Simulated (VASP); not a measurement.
# Shielding tensors and field gradients of BPO4

Wanted: the shieldings and field gradients at the nuclei of BPO4. The cell has space group P3_121. The start is a cell from a database of measured crystal structures.

Calculated with VASP 6.6.1; LDA; plane waves and PAW (P, O, B), in the first sound run; inputs show where later runs differ.

### 1. The structure

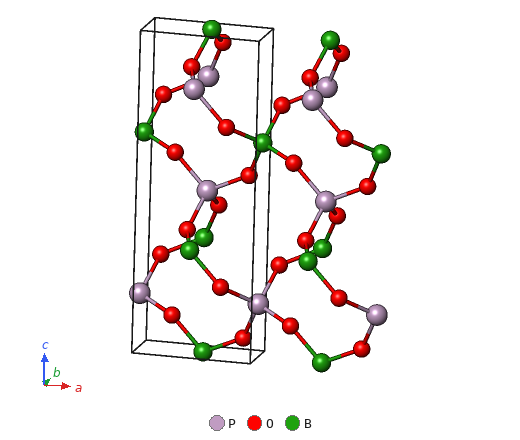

Start, viewed slightly off an axis; phosphorus pink, oxygen red, boron green. 2×1×1 cells are drawn. Some periodic images of atoms are drawn too.

### 2. Ground state

Linear response needs an insulator, so the gap is checked first.

The input, INCAR:

```
SYSTEM = BPO4
PREC = Accurate
ENCUT = 520
EDIFF = 1E-07
NELM = 100
ISMEAR = 0
SIGMA = 0.01
LREAL = .FALSE.
ALGO = Normal
GGA = CA
NBANDS = 66
LORBIT = 11
LWAVE = .FALSE.
LCHARG = .FALSE.
KPAR = 4
NCORE = 2
```

The input, POSCAR:

```
BPO4
1.0
    4.4605000000      0.0000000000      0.0000000000
   -2.2302500000      3.8629063136      0.0000000000
    0.0000000000      0.0000000000      9.9000000000
P O B
3 12 3
Direct
    0.5361000000      0.5361000000      0.5000000000
    0.0000000000      0.4639000000      0.1666666667
    0.4639000000      0.0000000000      0.8333333333
    0.5931000000      0.8646000000      0.9484333333
    0.1354000000      0.7285000000      0.2817666667
    0.2715000000      0.4069000000      0.6151000000
    0.8646000000      0.5931000000      0.0515666667
    0.7285000000      0.1354000000      0.7182333333
    0.4069000000      0.2715000000      0.3849000000
    0.5948000000      0.8768000000      0.4439433333
    0.1232000000      0.7180000000      0.7772766667
    0.2820000000      0.4052000000      0.1106100000
    0.8768000000      0.5948000000      0.5560566667
    0.7180000000      0.1232000000      0.2227233333
    0.4052000000      0.2820000000      0.8893900000
    0.5362000000      0.5362000000      0.0000000000
    0.0000000000      0.4638000000      0.6666666667
    0.4638000000      0.0000000000      0.3333333333
```

The input, KPOINTS:

```
Automatic mesh
0
Gamma
5 5 2
0 0 0
```

PAW data sets: P, O and B (PBE family, release 64).

The run is started by

```console
mpirun -np 8 vasp_std
```

Log:

```text
[banner, memory and clock lines left out]
running    8 mpi-ranks, on    1 nodes
 distrk:  each k-point on    2 cores,    4 groups
 distr:  one band on    2 cores,    1 groups

 POSCAR found type information on POSCAR P O B
 POSCAR found :  3 types and      18 ions
|                                                                             |
|               ----> ADVICE to this user running VASP <----                  |
|                                                                             |
|     You have a (more or less) 'large supercell' and for larger cells it     |
|     might be more efficient to use real-space projection operators.         |
|     Therefore, try LREAL= Auto in the INCAR file.                           |
|     Mind: For very accurate calculation, you might also keep the            |
|     reciprocal projection scheme (i.e. LREAL=.FALSE.).                      |
|                                                                             |

|                                                                             |
|               ----> ADVICE to this user running VASP <----                  |
|                                                                             |
|     You enforced a specific xc type in the INCAR file but a different       |
|     [... a line on the potential file left out ...]
|     I HOPE YOU KNOW WHAT YOU ARE DOING!                                     |
|                                                                             |

 LDA part: xc-table for (Slater(with rela. corr.)+CA(PZ))
 , standard interpolation
 POSCAR, INCAR and KPOINTS ok, starting setup
 FFT: planning ... GRIDC
 FFT: planning ... GRID_SOFT
 FFT: planning ... GRID
 WAVECAR not read
 entering main loop
       N       E                     dE             d eps       ncg     rms          rms(c)
DAV:   1     0.547079203822E+03    0.54708E+03   -0.53444E+04  1328   0.141E+03
DAV:   2    -0.131294933269E+03   -0.67837E+03   -0.65792E+03  1600   0.333E+02
DAV:   3    -0.164913969634E+03   -0.33619E+02   -0.33398E+02  1656   0.756E+01
DAV:   4    -0.165326343741E+03   -0.41237E+00   -0.41137E+00  1624   0.912E+00
DAV:   5    -0.165333169495E+03   -0.68258E-02   -0.68208E-02  1600   0.112E+00    0.386E+01
DAV:   6    -0.151739940248E+03    0.13593E+02   -0.44964E+01  1574   0.269E+01    0.191E+01
DAV:   7    -0.151539370749E+03    0.20057E+00   -0.22066E+00  1568   0.545E+00    0.494E+00
DAV:   8    -0.151450909895E+03    0.88461E-01   -0.10427E-01  1632   0.150E+00    0.190E+00
DAV:   9    -0.151433982697E+03    0.16927E-01   -0.25687E-02  1632   0.717E-01    0.216E-01
DAV:  10    -0.151434030898E+03   -0.48201E-04   -0.80327E-04  1592   0.118E-01    0.108E-01
DAV:  11    -0.151434068837E+03   -0.37939E-04   -0.95414E-05  1616   0.480E-02    0.169E-02
DAV:  12    -0.151434069332E+03   -0.49537E-06   -0.78207E-06  1600   0.132E-02    0.813E-03
DAV:  13    -0.151434070072E+03   -0.73962E-06   -0.12122E-06  1592   0.517E-03    0.151E-03
DAV:  14    -0.151434070046E+03    0.26148E-07   -0.89053E-08  1024   0.238E-03
   1 F= -.15143407E+03 E0= -.15143407E+03  d E =-.970103E-18
```

Wall time 41 s (8 MPI ranks of Intel Xeon Platinum 8259CL at 2.50GHz (Skylake/Cascade Lake), shared host); peak memory 1.7 GiB; 5.4 min of CPU time.

Lines that name or quote the potential files are left out of all logs, and their timing lines are given in words.

Parts of OUTCAR (step 2):

```text
ion  position               nearest neighbor table
   1  0.536  0.536  0.500-  13 1.51  10 1.51   6 1.53   9 1.53
   2  0.000  0.464  0.167-  14 1.51  12 1.51   7 1.53   5 1.53
   3  0.464  0.000  0.833-  11 1.51  15 1.51   8 1.53   4 1.53
   4  0.593  0.865  0.948-  16 1.45   3 1.53
   5  0.135  0.728  0.282-  18 1.45   2 1.53
   6  0.272  0.407  0.615-  17 1.45   1 1.53
   7  0.865  0.593  0.052-  16 1.45   2 1.53
   8  0.728  0.135  0.718-  17 1.45   3 1.53
   9  0.407  0.272  0.385-  18 1.45   1 1.53
  10  0.595  0.877  0.444-  18 1.47   1 1.51
  11  0.123  0.718  0.777-  17 1.47   3 1.51
  12  0.282  0.405  0.111-  16 1.47   2 1.51
  13  0.877  0.595  0.556-  17 1.47   1 1.51
  14  0.718  0.123  0.223-  18 1.47   2 1.51
  15  0.405  0.282  0.889-  16 1.47   3 1.51
  16  0.536  0.536  0.000-   7 1.45   4 1.45  12 1.47  15 1.47
  17  0.000  0.464  0.667-   8 1.45   6 1.45  13 1.47  11 1.47
  18  0.464  0.000  0.333-   5 1.45   9 1.45  14 1.47  10 1.47

  LATTYP: Found a hexagonal cell.
 ALAT       =     4.4605000000
 C/A-ratio  =     2.2194821208

 Subroutine GETGRP returns: Found  6 space group operations
 (whereof  2 operations were pure point group operations)

The static configuration has the point symmetry C_2 .
 The point group associated with its full space group is D_3 .

 Found     10 irreducible k-points:

   k-points           NKPTS =     10   k-points in BZ     NKDIM =     10   number of bands    NBANDS=     66

   dimension x,y,z NGX =    36 NGY =   36 NGZ =   80
   dimension x,y,z NGXF=    72 NGYF=   72 NGZF=  160

   ENCUT  =  520.0 eV  38.22 Ry    6.18 a.u.   8.29  8.29 18.41*2*pi/ulx,y,z

   NELECT =      96.0000    total number of electrons

 k-points in reciprocal lattice and weights: Automatic mesh
   0.00000000  0.00000000  0.00000000       0.020
   0.20000000 -0.00000000  0.00000000       0.120
   0.40000000  0.00000000  0.00000000       0.120
   0.20000000  0.20000000  0.00000000       0.120
   0.40000000  0.20000000  0.00000000       0.120
   0.00000000  0.00000000  0.50000000       0.020
   0.20000000 -0.00000000  0.50000000       0.120
   0.40000000  0.00000000  0.50000000       0.120
   0.20000000  0.20000000  0.50000000       0.120
   0.40000000  0.20000000  0.50000000       0.120

 average (electrostatic) potential at core
       1 -86.7895       2 -86.7895       3 -86.7895       4 -71.8259       5 -71.8259
       6 -71.8259       7 -71.8259       8 -71.8259       9 -71.8259      10 -71.8239
      11 -71.8239      12 -71.8239      13 -71.8239      14 -71.8239      15 -71.8239
      16 -30.0286      17 -30.0286      18 -30.0286

 E-fermi :   1.9420

 k-point     1 :       0.0000    0.0000    0.0000
  band No.  band energies     occupation
    ...
     44       1.3966      2.00000
     45       1.3966      2.00000
     46       1.5052      2.00000
     47       1.5052      2.00000
     48       1.7785      2.00000
     49       9.1398      0.00000
     50       9.8108      0.00000
     51      10.2826      0.00000
     52      10.2826      0.00000
     53      10.9821      0.00000
    ...

 k-point     2 :       0.2000   -0.0000    0.0000
  band No.  band energies     occupation
    ...
     44       1.2620      2.00000
     45       1.2692      2.00000
     46       1.5670      2.00000
     47       1.6384      2.00000
     48       1.7342      2.00000
     49       9.7279      0.00000
     50      10.0953      0.00000
     51      10.4057      0.00000
     52      10.4462      0.00000
     53      10.8471      0.00000
    ...

 k-point     3 :       0.4000    0.0000    0.0000
  band No.  band energies     occupation
    ...
     44       1.0238      2.00000
     45       1.1939      2.00000
     46       1.5582      2.00000
     47       1.7674      2.00000
     48       1.7936      2.00000
     49      10.5338      0.00000
     50      10.5690      0.00000
     51      10.7729      0.00000
     52      10.8746      0.00000
     53      11.0451      0.00000
    ...

  Total        0.7621825      0.7621825     -0.8670628      0.0000000      0.0000000      0.0000000
  in kB        7.1587409      7.1587409     -8.1438211      0.0000000      0.0000000      0.0000000
  external PRESSURE =       2.0578869 kB  Pullay stress =       0.0000000 kB

  energy-cutoff  :      520.00
  volume of cell :      170.58
      direct lattice vectors                 reciprocal lattice vectors
     4.460500000  0.000000000  0.000000000     0.224190113  0.129436222  0.000000000
    -2.230250000  3.862906314  0.000000000     0.000000000  0.258872444  0.000000000
     0.000000000  0.000000000  9.900000000     0.000000000  0.000000000  0.101010101

 POSITION                                       TOTAL-FORCE (eV/Angst)
 -----------------------------------------------------------------------------------
      1.19564      2.07090      4.95000        -0.202734     -0.351146     -0.000000
     -1.03461      1.79200      1.65000        -0.202734      0.351146     -0.000000
      2.06923      0.00000      8.25000         0.405469     -0.000000     -0.000000
      0.71725      3.33987      9.38949         0.094300     -0.043812      0.099398
     -1.02079      2.81413      2.78949        -0.009208      0.103572      0.099398
      0.30354      1.57182      6.08949        -0.085092     -0.059760      0.099398
      2.53379      2.29109      0.51051        -0.085092      0.059760     -0.099398
      2.94750      0.52304      7.11051         0.094300      0.043812     -0.099398
      1.20946      1.04878      3.81051        -0.009208     -0.103572     -0.099398
      0.69762      3.38700      4.39504        -0.356101      0.574870     -0.459161
     -1.05179      2.77357      7.69504        -0.319802     -0.595828     -0.459161
      0.35416      1.56525      1.09504         0.675903      0.020958     -0.459161
      2.58441      2.29766      5.50496         0.675903     -0.020958      0.459161
      2.92787      0.47591      2.20496        -0.356101     -0.574870      0.459161
      1.17846      1.08934      8.80496        -0.319802      0.595828      0.459161
      1.19586      2.07129      0.00000        -0.106182     -0.183912     -0.000000
     -1.03439      1.79162      6.60000        -0.106182      0.183912     -0.000000
      2.06878      0.00000      3.30000         0.212363     -0.000000     -0.000000
 -----------------------------------------------------------------------------------
    total drift:                               -0.000003     -0.000005      0.000000

  FREE ENERGIE OF THE ION-ELECTRON SYSTEM (eV)
  ---------------------------------------------------
  free  energy   TOTEN  =      -151.4340700455 eV

  energy  without entropy=     -151.4340700455  energy(sigma->0) =     -151.43407005

 total charge
# of ion       s       p       d       tot
------------------------------------------
    1        0.897   1.537   0.000   2.434
    2        0.897   1.537   0.000   2.434
    3        0.897   1.537   0.000   2.434
    4        1.541   3.701   0.000   5.242
    5        1.541   3.701   0.000   5.242
    6        1.541   3.701   0.000   5.242
    7        1.541   3.701   0.000   5.242
    8        1.541   3.701   0.000   5.242
    9        1.541   3.701   0.000   5.242
   10        1.542   3.703   0.000   5.246
   11        1.542   3.703   0.000   5.246
   12        1.542   3.703   0.000   5.246
   13        1.542   3.703   0.000   5.246
   14        1.542   3.703   0.000   5.246
   15        1.542   3.703   0.000   5.246
   16        0.638   1.323   0.000   1.960
   17        0.638   1.323   0.000   1.960
   18        0.638   1.323   0.000   1.960
--------------------------------------------------
tot         23.105  53.004   0.000  76.110

[... 3 further parts left out ...]
```

The gap is read on the k-mesh alone, so it is an upper bound where the band edges lie off the mesh. The PAW data sets were made with PBE, though LDA sets exist; this is a small mismatch.

A gap read on the k-mesh alone can miss the band edges.

Numbers from this step:

| Item | Value |
| --- | --- |
| free energy (TOTEN) | -151.4341 eV |
| Fermi energy | 1.942 eV |
| pressure | 0.2058 GPa |
| gap on the k-mesh | 7.256 eV |
| least direct gap on the k-mesh | 7.361 eV |

The cell has a gap of 7.26 eV on this mesh. Forces of up to 0.82 eV/Å remain in these settings, with PBE data sets under LDA.

[end of part 1 of 3]

[Lines on the potential files, build, host, timing and source positions are cut from VASP's logs without a mark.]

[Logs are printed without paths, hosts, clocks, repeated set-up lines and the standing remarks that a program may print on its own settings, such as how far it seeks lower states.]

[Hosts, paths, dates, database ids (printed as entryN), source tags and the programs' standing remarks are cut or masked in the printed files.]
